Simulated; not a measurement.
# Preparing ThGeO4 (I4_1/amd) as a host crystal

Aim: the runs on the perfect crystal ThGeO4 (I4_1/amd) that a defect calculation needs first.

Main program and level: unnamed code; plane-wave PAW DFT, PBEsol; relaxation of the defect-free supercell from random displacements, a test of the host's stability; PAW set soft_1.

## 1. The structure

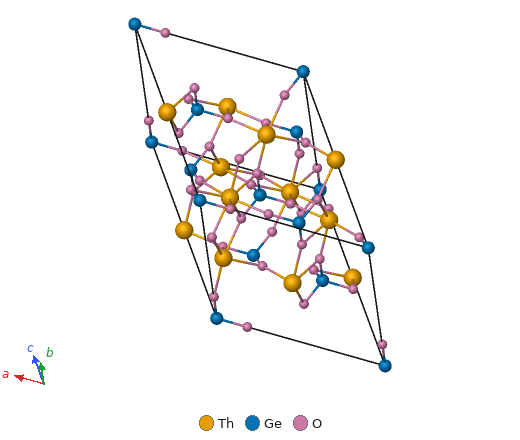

Start, viewed from a free direction; thorium orange, germanium blue, oxygen pink. Some periodic images of atoms are drawn too.

The cell holds 48 atoms: 8 Th, 8 Ge and 32 O. Its edges and angles: a = 9.749 Å, b = 9.749 Å, c = 10.236 Å, α = 58.3°, β = 58.3°, γ = 63.3°.

## 2. Defect free supercell relaxed from displaced atoms

The input displaces the atoms at random before the relaxation, so that it can leave a symmetric saddle if there is one.

The input, pristine.rattled/input.yaml:

```yaml
crystal:
  lattice:
    - [0.0, 7.2380039632, 6.530842765]
    - [7.2380039632, 0.0, 6.530842765]
    - [7.2380039632, 7.2380039632, 0.0]
  atoms:
    - { symbol: Th, position: [0.0, 0.0, 0.5] }
    - { symbol: Th, position: [0.25, 0.25, 0.75] }
    - { symbol: Th, position: [0.5, 0.5, 0.0] }
    - { symbol: Th, position: [0.75, 0.75, 0.25] }
    - { symbol: Th, position: [0.125, 0.625, 0.375] }
    - { symbol: Th, position: [0.375, 0.875, 0.625] }
    - { symbol: Th, position: [0.625, 0.125, 0.875] }
    - { symbol: Th, position: [0.875, 0.375, 0.125] }
    - { symbol: Ge, position: [0.125, 0.625, 0.875] }
    - { symbol: Ge, position: [0.375, 0.875, 0.125] }
    - { symbol: Ge, position: [0.625, 0.125, 0.375] }
    - { symbol: Ge, position: [0.875, 0.375, 0.625] }
    - { symbol: Ge, position: [0.0, 0.0, 0.0] }
    - { symbol: Ge, position: [0.25, 0.25, 0.25] }
    - { symbol: Ge, position: [0.5, 0.5, 0.5] }
    - { symbol: Ge, position: [0.75, 0.75, 0.75] }
    - { symbol: O, position: [0.0018028487, 0.819163281, 0.180836719] }
    - { symbol: O, position: [0.2518028487, 0.069163281, 0.430836719] }
    - { symbol: O, position: [0.5018028487, 0.319163281, 0.680836719] }
    - { symbol: O, position: [0.7518028487, 0.569163281, 0.930836719] }
    - { symbol: O, position: [0.1268028487, 0.444163281, 0.8731971513] }
    - { symbol: O, position: [0.3768028487, 0.694163281, 0.1231971513] }
    - { symbol: O, position: [0.6268028487, 0.944163281, 0.3731971513] }
    - { symbol: O, position: [0.8768028487, 0.194163281, 0.6231971513] }
    - { symbol: O, position: [0.194163281, 0.8768028487, 0.305836719] }
    - { symbol: O, position: [0.444163281, 0.1268028487, 0.555836719] }
    - { symbol: O, position: [0.694163281, 0.3768028487, 0.805836719] }
    - { symbol: O, position: [0.944163281, 0.6268028487, 0.055836719] }
    - { symbol: O, position: [0.069163281, 0.2518028487, 0.2481971513] }
    - { symbol: O, position: [0.319163281, 0.5018028487, 0.4981971513] }
    - { symbol: O, position: [0.569163281, 0.7518028487, 0.7481971513] }
    - { symbol: O, position: [0.819163281, 0.0018028487, 0.9981971513] }
    - { symbol: O, position: [0.2481971513, 0.430836719, 0.2518028487] }
    - { symbol: O, position: [0.4981971513, 0.680836719, 0.5018028487] }
    - { symbol: O, position: [0.7481971513, 0.930836719, 0.7518028487] }
    - { symbol: O, position: [0.9981971513, 0.180836719, 0.0018028487] }
    - { symbol: O, position: [0.1231971513, 0.805836719, 0.694163281] }
    - { symbol: O, position: [0.3731971513, 0.055836719, 0.944163281] }
    - { symbol: O, position: [0.6231971513, 0.305836719, 0.194163281] }
    - { symbol: O, position: [0.8731971513, 0.555836719, 0.444163281] }
    - { symbol: O, position: [0.055836719, 0.3731971513, 0.6268028487] }
    - { symbol: O, position: [0.305836719, 0.6231971513, 0.8768028487] }
    - { symbol: O, position: [0.555836719, 0.8731971513, 0.1268028487] }
    - { symbol: O, position: [0.805836719, 0.1231971513, 0.3768028487] }
    - { symbol: O, position: [0.180836719, 0.9981971513, 0.819163281] }
    - { symbol: O, position: [0.430836719, 0.2481971513, 0.069163281] }
    - { symbol: O, position: [0.680836719, 0.4981971513, 0.319163281] }
    - { symbol: O, position: [0.930836719, 0.7481971513, 0.569163281] }
basis:
  ecutwfc: 420
  xc_grid: 2
hamiltonian:
  xc: pbesol
  pseudopotentials: { kind: paw, paw: { folder: soft_1 }, xc_functional: pbe }
kpoints:
  mp_grid: { grid: [1, 1, 1] }
scf:
  occupations: { method: fermi_dirac, width: 0.01 }
  max_iter: 100
  lower_state_search: "off"
output:
  forces: true
relax:
  f_tol: 0.015
  max_steps: 120
  random_displacement: { amplitude: 0.06, seed: 9312 }
checkpoint:
  write: "../pristine.rattled.run"
  compress: false
  write_wavefunctions: false
  write_every: 100000
```

The run is started by

```sh
$ dft run input.yaml --threads 8 --pin off --max-ram 15073MiB --backend cpu --events-out ev --progress --plain --runs-dir out
```

Numbers of over 12 decimals in the logs are rounded to 6 here.

Output:

```text
[... repeated set-up lines and file paths are left out, and long positions are rounded to six places ...]
Engine: dft, x86_64-unknown-linux-gnu
Pseudopotentials: kind: paw
Pseudopotential: Th, paw, valence charge 12, recommended cutoff 420 eV (normal), soft_1/Th.paw
Pseudopotential: Ge, paw, valence charge 14, recommended cutoff 420 eV (normal), soft_1/Ge.paw
Pseudopotential: O, paw, valence charge 6, recommended cutoff 420 eV (normal), soft_1/O.paw
Functional definition: PBEsol
  exchange = pbesol_x
  correlation = pbesol_c
Crystal: 48 atoms, lattice volume = 684.285 Å³
Basis set: ecut = 420 eV, 13357 PW (Γ), exchange–correlation on 144×144×144 points (8 copies of the dense FFT grid, shifted against one another)
Bands: 248, of which v1, the nominal top of the filled ones, is band 200 counted from 1 (199 counted from 0)
Symmetry: 1 space group operations
k-points: 1
Non-local potential: Th, projectors of the file, l = 0: 3, l = 1: 2, l = 2: 2, l = 3: 3
Non-local potential: Ge, projectors of the file, l = 0: 2, l = 1: 2, l = 2: 3, l = 3: 1
Non-local potential: O, projectors of the file, l = 0: 2, l = 1: 2, l = 2: 1
PAW form: soft (Blöchl's): semilocal exchange-correlation on the pseudo side does not see the compensation charge
PAW frozen core: Th, regenerated for the run's functional, and the local potential with it (the file was generated under x = pbe(κ = 0.804, μ = 0.219515), c = pbe(β = 0.066725))
PAW frozen core: Ge, regenerated for the run's functional, and the local potential with it (the file was generated under x = pbe(κ = 0.804, μ = 0.219515), c = pbe(β = 0.066725))
PAW frozen core: O, regenerated for the run's functional, and the local potential with it (the file was generated under x = pbe(κ = 0.804, μ = 0.219515), c = pbe(β = 0.066725))
PAW one-centre angular grid: Th, 590 points (default); XC on 64 Gauss nodes
PAW one-centre angular grid: Ge, 590 points (default); XC on 64 Gauss nodes
PAW one-centre angular grid: O, 110 points (default); XC on 64 Gauss nodes
Initial density: superposition of atomic densities (chi_scale 0.1, normalization cell, long waves kept (reshape's long-wave potential 0.02 eV rms))
Initial wavefunctions: pseudopotential atomic-orbital guess
Functional: x = pbesol(κ = 0.804, μ = 0.123457), c = pbesol(β = 0.046)
SCF iter   1: F=—  HF=-156531.010600 eV  |F-HF|=—  |Δ(HF+E_count)|=         —  Δρ=6.57e-2  dr2=3.96e1  ethr=3.10e-3  ⟨swp⟩=6.0  Hψ=984  notcnv=0
preconditioner: auto → Resta (q_TF=auto, 2.495 Å⁻¹)  ε∞=4.5  [insulator: Δε(μ)=3.760 eV  Ē_g=14.939 eV  σ=0.010 eV  W_gap=1.00  n_scr=172 (ndim 8)  ℏωp=27.8 eV  f_vac=0.000  D(μ)=0.00/eV (n_scr^D=0)  ε∞_Penn≈4.5]
SCF iter   2: F=—  HF=-156522.826387 eV  |F-HF|=—  |Δ(HF+E_count)|=    8.18e0  Δρ=3.44e-2  dr2=9.45e0  ethr=3.10e-3  ⟨swp⟩=4.0  Hψ=392  notcnv=0  defer=44
SCF iter   3: F=—  HF=-156520.760381 eV  |F-HF|=—  |Δ(HF+E_count)|=    2.07e0  Δρ=8.11e-3  dr2=5.47e-1  ethr=2.36e-3  ⟨swp⟩=5.0  Hψ=601  notcnv=0  defer=44
SCF iter   4: F=—  HF=-156520.802487 eV  |F-HF|=—  |Δ(HF+E_count)|=   4.21e-2  Δρ=7.11e-3  dr2=2.91e-1  ethr=1.37e-4  ⟨swp⟩=6.0  Hψ=369  notcnv=0  defer=44
SCF iter   5: F=—  HF=-156520.759575 eV  |F-HF|=—  |Δ(HF+E_count)|=   4.29e-2  Δρ=1.55e-3  dr2=1.51e-2  ethr=7.28e-5  ⟨swp⟩=5.0  Hψ=362  notcnv=0  defer=44
SCF iter   6: F=—  HF=-156520.770119 eV  |F-HF|=—  |Δ(HF+E_count)|=   1.05e-2  Δρ=5.22e-4  dr2=1.71e-3  ethr=3.77e-6  ⟨swp⟩=3.0  Hψ=483  notcnv=0  defer=44
SCF iter   7: F=—  HF=-156520.771390 eV  |F-HF|=—  |Δ(HF+E_count)|=   1.27e-3  Δρ=2.37e-4  dr2=3.70e-4  ethr=4.29e-7  ⟨swp⟩=2.0  Hψ=396  notcnv=0  defer=44
SCF iter   8: F=—  HF=-156520.771478 eV  |F-HF|=—  |Δ(HF+E_count)|=   8.86e-5  Δρ=5.38e-5  dr2=1.94e-5  ethr=9.26e-8  ⟨swp⟩=2.0  Hψ=338  notcnv=0  defer=44
SCF iter   9: F=—  HF=-156520.771495 eV  |F-HF|=—  |Δ(HF+E_count)|=   1.70e-5  Δρ=3.18e-5  dr2=6.32e-6  ethr=1.41e-9  ⟨swp⟩=5.0  Hψ=878  notcnv=0
SCF iter  10: F=-156520.771496 eV  HF=-156520.771496 eV  |F-HF|=4.43e-7  |Δ(HF+E_count)|=   5.09e-7  Δρ=1.04e-5  dr2=6.76e-7  ethr=1.41e-9  ⟨swp⟩=4.0  Hψ=740  notcnv=0
SCF 1 converged in 10 iterations: F = -156520.771496 eV  dr2 = 6.76e-7
  greatest PAW one-centre occupation: 0.999 electrons in one spin orbital (limit 2), on the Ge atom at site 15 (counted from 0), in its partial waves of l = 2
relax step   1: F+E_penalty+E_count = -156520.77149603 eV  Δ(F+E_penalty+E_count) = +0.000e0 eV  max|allowed force component| = 3.592e0 eV/Å  Δτ_max = 0.0000 Å  (10 SCF iters, dr2 threshold 5.63e-6 eV, accepted)
[... the SCF cycles and remarks between the steps are left out from here to the last step ...]
relax step   2: F+E_penalty+E_count = -156521.07352908 eV  Δ(F+E_penalty+E_count) = -3.020e-1 eV  max|allowed force component| = 3.217e0 eV/Å  Δτ_max = 0.1996 Å  (7 SCF iters, dr2 threshold 1.00e-4 eV, accepted)
relax step   3: F+E_penalty+E_count = -156522.39267559 eV  Δ(F+E_penalty+E_count) = -1.319e0 eV  max|allowed force component| = 7.529e-2 eV/Å  Δτ_max = 0.1390 Å  (7 SCF iters, dr2 threshold 1.00e-4 eV, accepted)
relax step   4: F+E_penalty+E_count = -156522.39684132 eV  Δ(F+E_penalty+E_count) = -4.166e-3 eV  max|allowed force component| = 2.153e-3 eV/Å  Δτ_max = 0.0189 Å  (7 SCF iters, dr2 threshold 3.54e-7 eV, accepted)
iter 1 solved again at ethr=1.75e-11 eV; its pass at ethr=3.10e-3 eV (dr2=7.02e-8 eV) is discarded
SCF iter   1: F=—  HF=-156522.396874 eV  |F-HF|=—  |Δ(HF+E_count)|=         —  Δρ=3.23e-6  dr2=6.95e-8  ethr=1.75e-11  ⟨swp⟩=1.0  Hψ=580  notcnv=0  defer=41
SCF iter   2: F=-156522.396841 eV  HF=-156522.396841 eV  |F-HF|=1.74e-8  |Δ(HF+E_count)|=   3.29e-5  Δρ=1.63e-6  dr2=2.24e-8  ethr=1.74e-11  ⟨swp⟩=4.0  Hψ=739  notcnv=0
SCF 5 converged in 2 iterations: F = -156522.396841 eV  dr2 = 2.24e-8
relax step   5: F+E_penalty+E_count = -156522.39684134 eV  Δ(F+E_penalty+E_count) = -2.125e-8 eV  max|allowed force component| = 2.141e-3 eV/Å  Δτ_max = 0.0000 Å  (2 SCF iters, accepted)
SCF converged after 2 iterations
Free energy (F): -156522.396841 eV
Harris-Foulkes:  -156522.396841 eV  (|F-HF|=1.74e-8)
Internal energy: -156522.396841 eV  (E = F + TS)
E sigma→0 (E₀):  -156522.396841 eV
Fermi energy:    9.635076 eV
--- Per-component energies (eV) ---
  E_band       = -1572.864107
  E_kinetic    = 7926.137136
  E_local      = -34655.942138  (includes V_loc(G=0)·N_el)
  E_nonlocal   = 4705.464455
  E_hartree    = 14758.300533
  E_xc         = -7576.753012
  E_vxc        = -4852.280726  (∫ρ·V_xc dr)
  E_paw        = -114246.364215  (= ΣΔE_a)
  E_vpaw       = -4212.867096  (= ΣTr[D̂ρ^β])
  E_aug_tail   = 0.024469  (compensation charges beyond the density's cutoff)
  E_ewald      = -27442.833639
  E_core_change = 9.569570  (= ΣΔE_core)
  E_smearing   = -0.000000  (= −TS)
  E_closure    = -0.000000  (closes the sum)
  Σ components = -156522.396841   (vs F -156522.396841, Δ=0.00e0)
--- Forces (eV/Å), atoms counted from 1 ---
  atom   1  Th     0.00080703    -0.00150531     0.00026775
  atom   2  Th    -0.00114948     0.00066834     0.00015896
  atom   3  Th     0.00100846    -0.00146420     0.00044394
  atom   4  Th    -0.00042056     0.00060791    -0.00001248
  atom   5  Th     0.00016426     0.00142161    -0.00027234
  atom   6  Th    -0.00054968    -0.00214165    -0.00036259
  atom   7  Th     0.00090732     0.00143244    -0.00022642
  atom   8  Th    -0.00069641    -0.00035211     0.00020325
  atom   9  Ge    -0.00055698     0.00036508    -0.00059764
  atom  10  Ge     0.00082658     0.00063940     0.00055169
  atom  11  Ge     0.00075036    -0.00018297     0.00010117
  atom  12  Ge     0.00205244     0.00091770    -0.00030348
  atom  13  Ge    -0.00024783     0.00019103     0.00020878
  atom  14  Ge    -0.00030432    -0.00021610    -0.00028028
  atom  15  Ge    -0.00132200     0.00012153     0.00013059
  atom  16  Ge    -0.00012816    -0.00198651     0.00031582
  atom  17  O     -0.00058684    -0.00130915     0.00004440
  atom  18  O      0.00068728    -0.00076268    -0.00043722
  atom  19  O     -0.00043903    -0.00139218     0.00008058
  atom  20  O      0.00031223    -0.00026654     0.00158618
  atom  21  O      0.00140773     0.00125047     0.00125209
  atom  22  O      0.00081153     0.00044043     0.00094597
  atom  23  O      0.00053028    -0.00109942     0.00063352
  atom  24  O      0.00000338    -0.00016442     0.00105752
  atom  25  O      0.00001649     0.00019923    -0.00016702
  atom  26  O     -0.00077182     0.00024791     0.00024669
  atom  27  O     -0.00050824     0.00037041     0.00054808
  atom  28  O      0.00003390     0.00099673     0.00100394
  atom  29  O     -0.00020787     0.00066455     0.00030441
  atom  30  O     -0.00116199     0.00099222     0.00038876
  atom  31  O     -0.00045078     0.00119117     0.00057166
  atom  32  O      0.00038831     0.00032755    -0.00042054
  atom  33  O     -0.00170250    -0.00016087    -0.00017190
  atom  34  O     -0.00146847     0.00044059    -0.00111134
  atom  35  O     -0.00083307    -0.00071395    -0.00114971
  atom  36  O     -0.00047337     0.00082129    -0.00045401
  atom  37  O     -0.00081720     0.00101588    -0.00126274
  atom  38  O     -0.00002159     0.00108367     0.00009623
  atom  39  O     -0.00006274     0.00124038     0.00033226
  atom  40  O     -0.00030615     0.00146378    -0.00091755
  atom  41  O      0.00020698    -0.00045938     0.00018326
  atom  42  O     -0.00008100    -0.00090260    -0.00059834
  atom  43  O      0.00069806    -0.00108086     0.00006079
  atom  44  O     -0.00009461    -0.00095185    -0.00129092
  atom  45  O      0.00153757    -0.00060761    -0.00178222
  atom  46  O      0.00071831     0.00009503     0.00052736
  atom  47  O      0.00069953     0.00004631     0.00003318
  atom  48  O      0.00082211    -0.00157671    -0.00046463
  max |Σ_I F_I| component: 4.44e-5 eV/Å
--- Relaxed structure (5 steps of the walk, 5 accepted, 0 SCFs on fresh bases) ---
  F+E_penalty+E_count = -156522.39684134 eV   max|allowed force component| = 2.141e-3 eV/Å
  atoms:
    - { symbol: Th, position: [0.000795, -0.001145, 0.500118] }
    - { symbol: Th, position: [0.250596, 0.249048, 0.750091] }
    - { symbol: Th, position: [0.500761, 0.498844, 0.000125] }
    - { symbol: Th, position: [0.750610, 0.749032, 0.250080] }
    - { symbol: Th, position: [0.125665, 0.623971, 0.375034] }
    - { symbol: Th, position: [0.375729, 0.873939, 0.625200] }
    - { symbol: Th, position: [0.625674, 0.123960, 0.875023] }
    - { symbol: Th, position: [0.875682, 0.373934, 0.125201] }
    - { symbol: Ge, position: [0.125682, 0.623961, 0.875159] }
    - { symbol: Ge, position: [0.375682, 0.873945, 0.125012] }
    - { symbol: Ge, position: [0.625720, 0.123920, 0.375179] }
    - { symbol: Ge, position: [0.875676, 0.373957, 0.625005] }
    - { symbol: Ge, position: [0.000632, -0.000978, 8.915822508471667e-5] }
    - { symbol: Ge, position: [0.250751, 0.248883, 0.250130] }
    - { symbol: Ge, position: [0.500591, 0.499050, 0.500121] }
    - { symbol: Ge, position: [0.750773, 0.748850, 0.750164] }
    - { symbol: O, position: [0.002448, 0.818275, 0.180862] }
    - { symbol: O, position: [0.252606, 0.068112, 0.430871] }
    - { symbol: O, position: [0.502429, 0.318287, 0.680879] }
    - { symbol: O, position: [0.752522, 0.568091, 0.930936] }
    - { symbol: O, position: [0.127453, 0.443240, 0.873298] }
    - { symbol: O, position: [0.377479, 0.693179, 0.123222] }
    - { symbol: O, position: [0.627563, 0.943142, 0.373377] }
    - { symbol: O, position: [0.877487, 0.193184, 0.623220] }
    - { symbol: O, position: [0.194934, 0.875792, 0.305779] }
    - { symbol: O, position: [0.444937, 0.125795, 0.555913] }
    - { symbol: O, position: [0.694921, 0.375788, 0.805779] }
    - { symbol: O, position: [0.944896, 0.625782, 0.055904] }
    - { symbol: O, position: [0.069978, 0.250737, 0.248305] }
    - { symbol: O, position: [0.319820, 0.500887, 0.498304] }
    - { symbol: O, position: [0.569999, 0.750727, 0.748313] }
    - { symbol: O, position: [0.819895, 0.000826, 0.998240] }
    - { symbol: O, position: [0.248908, 0.429651, 0.251955] }
    - { symbol: O, position: [0.498800, 0.679813, 0.501911] }
    - { symbol: O, position: [0.748956, 0.929625, 0.751956] }
    - { symbol: O, position: [0.998785, 0.179804, 0.001895] }
    - { symbol: O, position: [0.123876, 0.804750, 0.694420] }
    - { symbol: O, position: [0.373846, 0.054727, 0.944271] }
    - { symbol: O, position: [0.623866, 0.304661, 0.194413] }
    - { symbol: O, position: [0.873839, 0.554749, 0.444269] }
    - { symbol: O, position: [0.056437, 0.372102, 0.626851] }
    - { symbol: O, position: [0.306462, 0.622090, 0.876991] }
    - { symbol: O, position: [0.556449, 0.872094, 0.126851] }
    - { symbol: O, position: [0.806491, 0.122104, 0.376982] }
    - { symbol: O, position: [0.181439, 0.997165, 0.819365] }
    - { symbol: O, position: [0.431495, 0.247049, 0.069357] }
    - { symbol: O, position: [0.681363, 0.497169, 0.319375] }
    - { symbol: O, position: [0.931564, 0.746997, 0.569428] }
```

Wall time 7.1 s (8 threads of Intel Xeon 6975P-C (Granite Rapids), shared host); peak memory 1 GiB; 42 s of CPU time.

Relaxation path:

| step | energy less that of the first step (eV) | largest force component (eV/Å) |
| --- | --- | --- |
| 1 | 0.0000 | 3.5917 |
| 2 | -0.3020 | 3.2174 |
| 3 | -1.6212 | 0.0753 |
| 4 | -1.6253 | 0.0022 |
| 5 | -1.6253 | 0.0021 |

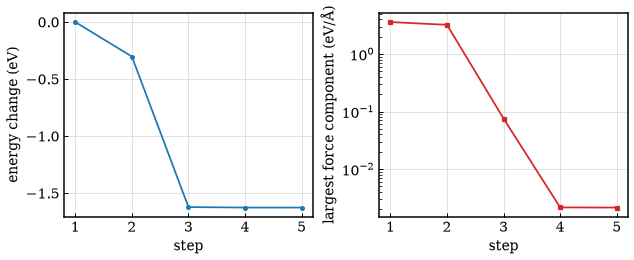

Energy and largest force along the relaxation.

The relaxation ends 34 meV an atom lower than the displaced start, with a largest force component of 0.0021 eV/Å.

## 3. Summary of results

```yaml
symmetric_supercell_less_the_displaced_and_relaxed_one: 0.000 eV
```

What this shows: The energy fell by 1.625 eV from the randomly displaced start; the atoms end within 0.005 Å of the sites as typed, once the mean shift is taken out. The displaced cell ends within 0.01 eV of the symmetric one, so no lower structure shows in this supercell. All at zero temperature.

[Logs are printed without paths, hosts, clocks, repeated set-up lines and the standing remarks that a program may print on its own settings, such as how far it seeks lower states.]

[Hosts, paths, dates, database ids (printed as entryN), source tags and the programs' standing remarks are cut or masked in the printed files.]

[Runs of the host that timed out are not shown.]

[For some hosts the program warned that the k-mesh of the response run may be too coarse for force constants and the static dielectric constant; such warnings are not always shown.]
